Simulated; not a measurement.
# Ca on the Mg site in CaMg₃Si₄O₁₂: how the atoms around it move

Ca on the Mg site in CaMg₃Si₄O₁₂, a crystal with space group C2: charge state +1, in a supercell of 80 atoms whose total spin moment was set to 1 μB. The atoms were relaxed with PBEsol.

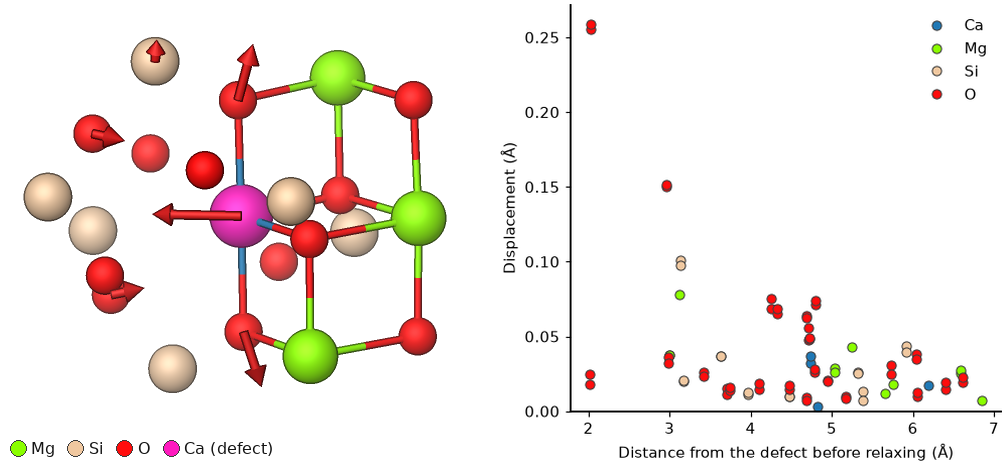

Left: the surroundings of the defect before relaxing, with arrows 4 times as long as the displacements. Right: how far each other atom moves.

The nearest neighbours of the Ca atom are four O. Their distance from it grows from 2.03 to 2.33 Å on average. Ca itself leaves the site's centre by 0.39 Å. The largest displacement of another atom is 0.26 Å; beyond 4.8 Å, half the shortest distance between a defect and its periodic image, no atom moves by more than 0.08 Å.

Measured cost: 5.7 min on 4 threads of Arm Neoverse V1, shared host (relaxation of atoms, PBEsol, spin-polarised, Ca5Mg11Si16O48, 80 atoms, charge +1, k-mesh 1×1×1, cutoff 420 eV).
